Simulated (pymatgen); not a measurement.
# Site occupancy in a powder pattern: Dy for La in LaNi₂P₂

LaNi₂P₂ in the tetragonal space group I4/mmm, with a = 4.007 Å and c = 9.632 Å. Kinematic patterns for neutrons of 1.494 Å, with 30 % of the La atoms replaced at random by Dy. Each pattern is scaled to its strongest line.

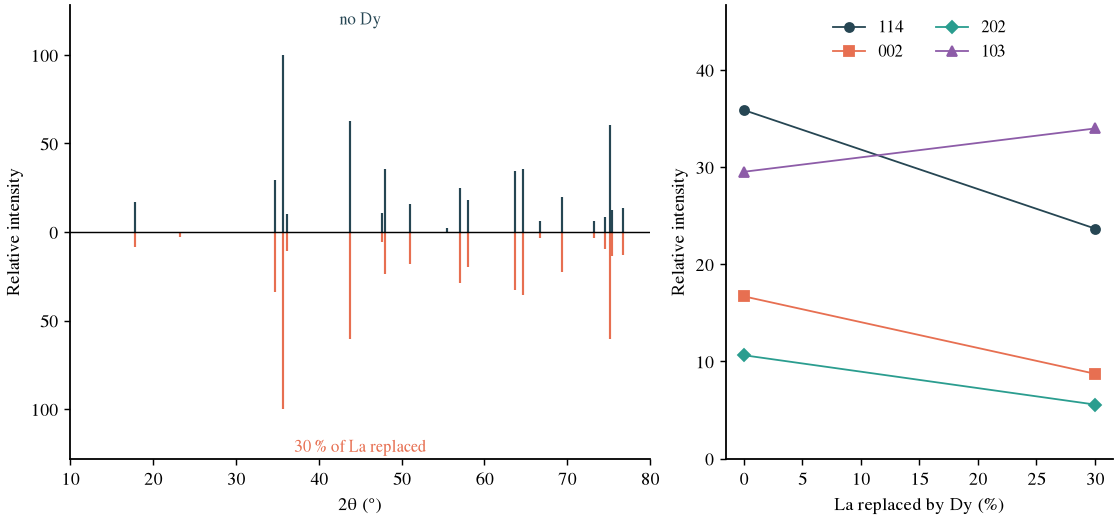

(114) at 48.05° changes most, from 36 % of the strongest line to 24 %. The cell was kept fixed, so the lines stay where they are; in a real solid solution the lattice constants would change too and shift them.

Values given without a source come from calculations.

Run times and hardware (pymatgen, neutron powder pattern, LaNi2P2): 2 runs, 1.4 to 1.5 s each, on 1 thread of Arm Neoverse V1, shared host.
